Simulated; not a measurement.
Geometry relaxation, with input and output: Co$_{3}$W (part 1 of 3)

The run: geometry relaxation of Co$_{3}$W (P6₃/mmc, 8 atoms in the cell). Method and program: DFT PBEsol, scalar-relativistic, plane waves, PAW, spin-polarised.

The structure derives from an entry of the Crystallography Open Database. It belongs to a series of runs on one base structure; here: cell and atoms relaxed tightly for response. Figures and captions count atoms from 1; the log counts them from 0 in places.

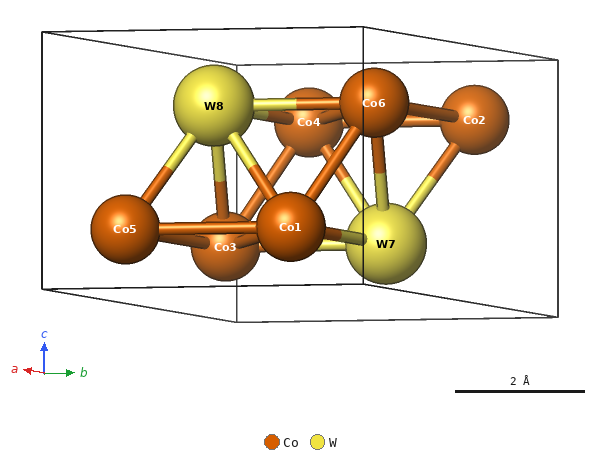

The structure as given in the input (ball-and-stick view of the cell of the calculation, seen at an oblique angle; atoms are numbered from 1 in the order of the input). An atom can appear more than once, as a periodic image. Near neighbours in the periodic cell (some may lie outside the picture): Co has 8 Co at 2.45 to 2.60 Å and 4 W at 2.52 Å; W has 12 Co at 2.52 Å.

The input:
```yaml
crystal:
  lattice:
    - [5.0457206192, 0.0, 0.0]
    - [-2.5228603096, 4.3697222366, 0.0]
    - [0.0, 0.0, 4.0450818341]
  atoms:
    - { symbol: Co, position: [0.8382398533, 0.6764797065, 0.25], spin: 0.35 }
    - { symbol: Co, position: [0.1617601467, 0.8382398533, 0.75], spin: 0.35 }
    - { symbol: Co, position: [0.3235202935, 0.1617601467, 0.25], spin: 0.35 }
    - { symbol: Co, position: [0.1617601467, 0.3235202935, 0.75], spin: 0.35 }
    - { symbol: Co, position: [0.8382398533, 0.1617601467, 0.25], spin: 0.35 }
    - { symbol: Co, position: [0.6764797065, 0.8382398533, 0.75], spin: 0.35 }
    - { symbol: W, position: [0.3333333333, 0.6666666667, 0.25] }
    - { symbol: W, position: [0.6666666667, 0.3333333333, 0.75] }
basis:
  ecutwfc: 420
kpoints:
  mp_grid: { grid: [12, 12, 10] }
hamiltonian:
  xc: pbesol
scf:
  occupations: { method: gaussian, width: 0.2 }
output:
  forces: true
  stress: true
  eigenvalues: true
  populations: true
magnetization:
  spin_polarized: true
relax:
  adjacent_minimum: "off"
  f_tol: 0.001
  max_steps: 60
  cell: { stress_tol: 0.01 }
```

Hardware: 4 threads of Intel Xeon (Sapphire Rapids), 192 GiB of memory available, shared host.

Command:
```bash
dft run input.yaml --threads 4 --pin off --max-ram 12288MiB --backend cpu --events-out ev --progress --plain --runs-dir out
```

The program's output:
```
Engine: dft, x86_64-unknown-linux-gnu
Pseudopotentials: kind: paw
Pseudopotential: Co, paw, valence charge 17, recommended cutoff 420 eV (normal), Co.paw
Pseudopotential: W, paw, valence charge 14, recommended cutoff 420 eV (normal), W.paw
Functional definition: PBEsol
  exchange = pbesol_x
  correlation = pbesol_c
Crystal: 8 atoms, lattice volume = 89.188 Å³
Basis set: ecut = 420 eV, 1723 PW (Γ), exchange–correlation on 72×72×60 points (8 copies of the dense FFT grid, shifted against one another)
Bands: 80, of which v1, the nominal top of the filled ones, is band 65 counted from 1 (64 counted from 0)
Symmetry: 24 space group operations
Space group: P63/mmc (ITA 194), of the structure as read, at distance tolerance 4.5e-5 Å
Magnetic group: BNS 194.263 (UNI 1493), of the structure as read, at distance tolerance 4.5e-5 Å
k-points: 114 of 1440
Non-local potential: Co, projectors of the file, l = 0: 3, l = 1: 2, l = 2: 3, l = 3: 1
Non-local potential: W, projectors of the file, l = 0: 3, l = 1: 2, l = 2: 2, l = 3: 1
PAW form: soft (Blöchl's): semilocal exchange-correlation on the pseudo side does not see the compensation charge
PAW frozen core: Co, regenerated for the run's functional, and the local potential with it (the file was generated under x = pbe(κ = 0.804, μ = 0.2195149727645171), c = pbe(β = 0.06672455060314922))
PAW frozen core: W, regenerated for the run's functional, and the local potential with it (the file was generated under x = pbe(κ = 0.804, μ = 0.2195149727645171), c = pbe(β = 0.06672455060314922))
PAW one-centre angular grid: Co, 590 points (default); XC on 64 Gauss nodes
PAW one-centre angular grid: W, 590 points (default); XC on 64 Gauss nodes
Initial density: superposition of atomic densities (chi_scale 0.1, normalization cell)
Starting moments: Σ|m| = 2.1 μB on 6 of 8 sites
Initial wavefunctions: pseudopotential atomic-orbital guess
Functional: x = pbesol(κ = 0.804, μ = 0.12345679012345678), c = pbesol(β = 0.046)
SCF iter   1: F=—  HF=-51070.898616 eV  |F-HF|=—  |Δ(HF+E_count)|=         —  Δρ=8.09e-2 (↑8.09e-2 ↓7.66e-2)  dr2=1.24e1  dr2_m=2.75e-2  M=1.417 μB ∫|m|=1.916 μB  β_m=0.30  ethr=3.10e-3  ⟨swp⟩=4.6  Hψ=52746  notcnv=0
Mixer restart at iter 1: flushing history
preconditioner: auto → Kerker (q_TF=auto, 2.905 Å⁻¹)  [metal: Δε(μ)=0.001 eV  Ē_g=5.628 eV  σ=0.200 eV  W_gap=0.00  n_scr=32 (ndim 8)  ℏωp=31.9 eV  f_vac=0.000  D(μ)=6.61/eV (n_scr^D=70)]
spin=Collinear: Kerker preconditioning applied to the charge; magnetization (m = ρ↑ − ρ↓) channel mixes plain (no charge-response kernel on spin).
SCF iter   2: F=—  HF=-51065.698018 eV  |F-HF|=—  |Δ(HF+E_count)|=    5.20e0  Δρ=2.49e-2 (↑2.43e-2 ↓2.49e-2)  dr2=2.43e0  dr2_m=1.42e-2  M=1.386 μB ∫|m|=1.981 μB  β_m=0.32  ethr=3.10e-3  ⟨swp⟩=2.0  Hψ=30404  notcnv=0  defer=888
SCF iter   3: F=—  HF=-51068.072775 eV  |F-HF|=—  |Δ(HF+E_count)|=    2.37e0  Δρ=2.13e-2 (↑2.06e-2 ↓2.13e-2)  dr2=2.24e0  dr2_m=7.89e-3  M=1.353 μB ∫|m|=1.980 μB  β_m=0.66  ethr=1.87e-3  ⟨swp⟩=2.0  Hψ=21781  notcnv=0  defer=908
SCF iter   4: F=—  HF=-51072.233144 eV  |F-HF|=—  |Δ(HF+E_count)|=    4.16e0  Δρ=2.02e-2 (↑1.90e-2 ↓2.02e-2)  dr2=1.52e0  dr2_m=5.39e-4  M=1.263 μB ∫|m|=1.941 μB  β_m=0.76  ethr=1.73e-3  ⟨swp⟩=2.4  Hψ=29884  notcnv=0  defer=908
SCF iter   5: F=—  HF=-51072.241396 eV  |F-HF|=—  |Δ(HF+E_count)|=   8.25e-3  Δρ=7.63e-3 (↑7.63e-3 ↓5.41e-3)  dr2=7.43e-2  dr2_m=1.22e-3  M=1.203 μB ∫|m|=1.862 μB  β_m=0.88  ethr=1.17e-3  ⟨swp⟩=2.1  Hψ=26906  notcnv=0  defer=938
SCF iter   6: F=—  HF=-51072.248045 eV  |F-HF|=—  |Δ(HF+E_count)|=         —  Δρ=5.94e-3 (↑5.94e-3 ↓2.90e-3)  dr2=5.54e-3  dr2_m=1.54e-2  M=1.044 μB ∫|m|=1.640 μB  β_m=0.88  ethr=5.71e-5  ⟨swp⟩=2.0  Hψ=24371  notcnv=0  defer=938
Mixer restart at iter 6: flushing history
SCF iter   7: F=—  HF=-51072.249338 eV  |F-HF|=—  |Δ(HF+E_count)|=   1.29e-3  Δρ=4.83e-3 (↑9.62e-4 ↓4.83e-3)  dr2=8.84e-3  dr2_m=6.45e-3  M=0.976 μB ∫|m|=1.521 μB  β_m=0.94  ethr=4.26e-6  ⟨swp⟩=2.0  Hψ=33256  notcnv=0  defer=938
SCF iter   8: F=—  HF=-51072.252866 eV  |F-HF|=—  |Δ(HF+E_count)|=   3.53e-3  Δρ=6.31e-3 (↑6.31e-3 ↓1.17e-3)  dr2=2.68e-2  dr2_m=6.20e-3  M=0.898 μB ∫|m|=1.395 μB  β_m=0.30  ethr=4.26e-6  ⟨swp⟩=2.1  Hψ=34104  notcnv=0  defer=938
SCF iter   9: F=—  HF=-51072.247931 eV  |F-HF|=—  |Δ(HF+E_count)|=   4.94e-3  Δρ=2.02e-3 (↑1.75e-3 ↓2.02e-3)  dr2=5.57e-5  dr2_m=2.91e-3  M=0.862 μB ∫|m|=1.330 μB  β_m=0.42  ethr=4.26e-6  ⟨swp⟩=2.0  Hψ=33262  notcnv=0  defer=938
SCF iter  10: F=—  HF=-51072.248131 eV  |F-HF|=—  |Δ(HF+E_count)|=   2.00e-4  Δρ=1.07e-3 (↑9.69e-4 ↓1.07e-3)  dr2=6.31e-5  dr2_m=8.15e-4  M=0.748 μB ∫|m|=1.144 μB  β_m=0.75  ethr=4.28e-8  ⟨swp⟩=2.8  Hψ=36643  notcnv=0  defer=922
SCF iter  11: F=—  HF=-51072.248257 eV  |F-HF|=—  |Δ(HF+E_count)|=   1.26e-4  Δρ=2.53e-4 (↑2.53e-4 ↓8.39e-5)  dr2=1.02e-4  dr2_m=1.18e-5  M=0.555 μB ∫|m|=0.834 μB  β_m=0.88  ethr=4.28e-8  ⟨swp⟩=3.0  Hψ=40211  notcnv=0  defer=922
SCF iter  12: F=—  HF=-51072.248250 eV  |F-HF|=—  |Δ(HF+E_count)|=   7.30e-6  Δρ=1.42e-4 (↑1.42e-4 ↓3.42e-5)  dr2=2.03e-5  dr2_m=4.26e-6  M=0.534 μB ∫|m|=0.804 μB  β_m=0.90  ethr=4.28e-8  ⟨swp⟩=1.8  Hψ=23961  notcnv=0  defer=902
SCF iter  13: F=—  HF=-51072.248248 eV  |F-HF|=—  |Δ(HF+E_count)|=   1.81e-6  Δρ=5.13e-5 (↑3.29e-5 ↓5.13e-5)  dr2=4.98e-6  dr2_m=1.04e-7  M=0.511 μB ∫|m|=0.768 μB  β_m=0.95  ethr=1.56e-8  ⟨swp⟩=2.0  Hψ=27227  notcnv=0  defer=902
SCF iter  14: F=—  HF=-51072.248248 eV  |F-HF|=—  |Δ(HF+E_count)|=   4.59e-8  Δρ=1.24e-5 (↑3.99e-6 ↓1.24e-5)  dr2=1.34e-7  dr2_m=2.57e-8  M=0.507 μB ∫|m|=0.762 μB  β_m=0.98  ethr=3.83e-9  ⟨swp⟩=1.5  Hψ=21734  notcnv=0  defer=902
SCF iter  15: F=—  HF=-51072.248248 eV  |F-HF|=—  |Δ(HF+E_count)|=   2.39e-9  Δρ=6.54e-6 (↑6.54e-6 ↓1.64e-6)  dr2=4.01e-8  dr2_m=7.53e-9  M=0.505 μB ∫|m|=0.760 μB  β_m=0.99  ethr=1.03e-10  ⟨swp⟩=2.2  Hψ=30002  notcnv=0  defer=902
SCF iter  16: F=—  HF=-51072.248248 eV  |F-HF|=—  |Δ(HF+E_count)|=   1.64e-9  Δρ=2.50e-6 (↑2.50e-6 ↓2.50e-6)  dr2=9.36e-11  dr2_m=5.09e-9  M=0.504 μB ∫|m|=0.759 μB  β_m=0.98  ethr=3.09e-11  ⟨swp⟩=1.5  Hψ=21967  notcnv=0  defer=902
SCF iter  17: F=—  HF=-51072.248248 eV  |F-HF|=—  |Δ(HF+E_count)|=   1.40e-9  Δρ=1.24e-6 (↑1.24e-6 ↓9.52e-7)  dr2=9.60e-11  dr2_m=9.83e-10  M=0.504 μB ∫|m|=0.758 μB  β_m=0.99  ethr=1.00e-12  ⟨swp⟩=2.8  Hψ=35278  notcnv=0  defer=902
SCF iter  18: F=-51072.248248 eV  HF=-51072.248248 eV  |F-HF|=0.00e0  |Δ(HF+E_count)|=  2.69e-10  Δρ=8.76e-8 (↑5.64e-8 ↓8.76e-8)  dr2=2.10e-11  dr2_m=5.03e-13  M=0.503 μB ∫|m|=0.757 μB  ethr=1.00e-12  ⟨swp⟩=7.8  Hψ=61445  notcnv=0
SCF 1 converged in 18 iterations: F = -51072.248248 eV  dr2 = 2.10e-11
  greatest PAW one-centre occupation: 1.000 electrons in one spin orbital (limit 2), on the Co atom at site 5 (counted from 0), in its partial waves of l = 0
relax step   1: F+E_penalty+E_count = -51072.24824826 eV  Δ(F+E_penalty+E_count) = +0.000e0 eV  max|allowed force component| = 2.870e-2 eV/Å  Δτ_max = 0.0000 Å  P = -0.281 GPa  Ω = 89.188 Å³  (18 SCF iters, dr2 threshold 1.00e-7 eV, accepted)
Crystal: 8 atoms, lattice volume = 89.128 Å³
Initial density: handed on by an earlier stage of this run
Starting moments: Σ|m| = 2.1 μB on 6 of 8 sites; this step starts from the density that it was given
Initial wavefunctions: those handed on with the density
iter 1 solved again at ethr=4.49e-8 eV; its pass at ethr=3.10e-3 eV (dr2=5.84e-5 eV) is discarded
SCF iter   1: F=—  HF=-51072.248496 eV  |F-HF|=—  |Δ(HF+E_count)|=         —  Δρ=2.50e-4 (↑2.50e-4 ↓8.88e-5)  dr2=6.11e-5  dr2_m=9.04e-6  M=0.500 μB ∫|m|=0.753 μB  β_m=0.65  ethr=4.49e-8  ⟨swp⟩=2.0  Hψ=69088  notcnv=0
preconditioner: auto → Kerker (q_TF=auto, 2.124 Å⁻¹)  [metal: Δε(μ)=0.003 eV  Ē_g=5.400 eV  σ=0.200 eV  W_gap=0.01  n_scr=20 (ndim 8)  ℏωp=32.0 eV  f_vac=0.000  D(μ)=7.69/eV (n_scr^D=82)]
spin=Collinear: Kerker preconditioning applied to the charge; magnetization (m = ρ↑ − ρ↓) channel mixes plain (no charge-response kernel on spin).
SCF iter   2: F=—  HF=-51072.248474 eV  |F-HF|=—  |Δ(HF+E_count)|=   2.22e-5  Δρ=1.85e-4 (↑1.01e-4 ↓1.85e-4)  dr2=3.99e-5  dr2_m=2.04e-6  M=0.500 μB ∫|m|=0.752 μB  β_m=0.38  ethr=4.49e-8  ⟨swp⟩=2.0  Hψ=33159  notcnv=0
SCF iter   3: F=—  HF=-51072.248476 eV  |F-HF|=—  |Δ(HF+E_count)|=   2.06e-6  Δρ=9.13e-5 (↑7.56e-5 ↓9.13e-5)  dr2=4.79e-6  dr2_m=4.91e-6  M=0.499 μB ∫|m|=0.751 μB  β_m=0.63  ethr=3.07e-8  ⟨swp⟩=2.0  Hψ=24752  notcnv=0
SCF iter   4: F=—  HF=-51072.248483 eV  |F-HF|=—  |Δ(HF+E_count)|=   7.32e-6  Δρ=9.37e-5 (↑4.27e-5 ↓9.37e-5)  dr2=2.77e-6  dr2_m=3.73e-6  M=0.496 μB ∫|m|=0.747 μB  β_m=0.29  ethr=3.68e-9  ⟨swp⟩=2.0  Hψ=25751  notcnv=0
SCF iter   5: F=—  HF=-51072.248486 eV  |F-HF|=—  |Δ(HF+E_count)|=   3.21e-6  Δρ=8.26e-5 (↑8.26e-5 ↓4.63e-5)  dr2=8.45e-7  dr2_m=3.32e-6  M=0.493 μB ∫|m|=0.743 μB  β_m=0.28  ethr=2.13e-9  ⟨swp⟩=2.0  Hψ=33076  notcnv=0
SCF iter   6: F=—  HF=-51072.248486 eV  |F-HF|=—  |Δ(HF+E_count)|=   2.66e-7  Δρ=7.40e-5 (↑7.40e-5 ↓3.66e-5)  dr2=8.51e-7  dr2_m=2.47e-6  M=0.490 μB ∫|m|=0.738 μB  β_m=0.21  ethr=6.50e-10  ⟨swp⟩=2.0  Hψ=25331  notcnv=0
SCF iter   7: F=—  HF=-51072.248486 eV  |F-HF|=—  |Δ(HF+E_count)|=   1.32e-7  Δρ=4.90e-5 (↑4.90e-5 ↓3.72e-5)  dr2=2.15e-7  dr2_m=1.50e-6  M=0.486 μB ∫|m|=0.731 μB  β_m=0.20  ethr=6.50e-10  ⟨swp⟩=2.0  Hψ=27748  notcnv=0
SCF iter   8: F=—  HF=-51072.248487 eV  |F-HF|=—  |Δ(HF+E_count)|=   5.56e-7  Δρ=3.21e-5 (↑3.21e-5 ↓2.03e-5)  dr2=1.45e-7  dr2_m=4.85e-7  M=0.477 μB ∫|m|=0.718 μB  β_m=0.87  ethr=1.66e-10  ⟨swp⟩=2.9  Hψ=37418  notcnv=0
SCF iter   9: F=-51072.248487 eV  HF=-51072.248487 eV  |F-HF|=2.28e-7  |Δ(HF+E_count)|=   5.64e-7  Δρ=1.87e-5 (↑1.87e-5 ↓1.79e-5)  dr2=3.70e-7  dr2_m=9.59e-10  M=0.462 μB ∫|m|=0.695 μB  ethr=1.11e-10  ⟨swp⟩=2.5  Hψ=73624  notcnv=0
SCF 2 converged in 9 iterations: F = -51072.248487 eV  dr2 = 3.70e-7
relax step   2: F+E_penalty+E_count = -51072.24848715 eV  Δ(F+E_penalty+E_count) = -2.389e-4 eV  max|allowed force component| = 1.875e-2 eV/Å  Δτ_max = 0.0006 Å  P = -0.085 GPa  Ω = 89.128 Å³  energy of the carried Pulay correction = +5.928e-5 eV  (9 SCF iters, dr2 threshold 4.99e-7 eV, accepted)
Crystal: 8 atoms, lattice volume = 89.100 Å³
iter 1 solved again at ethr=6.07e-8 eV; its pass at ethr=3.10e-3 eV (dr2=7.90e-5 eV) is discarded
```

Run time: the PBEsol cell relaxation behind this (8 atoms in its input) took 3.9 min of wall time on 4 threads of Intel Xeon Platinum 8488C (Sapphire Rapids). The machine was shared with other jobs. The program was a development build.
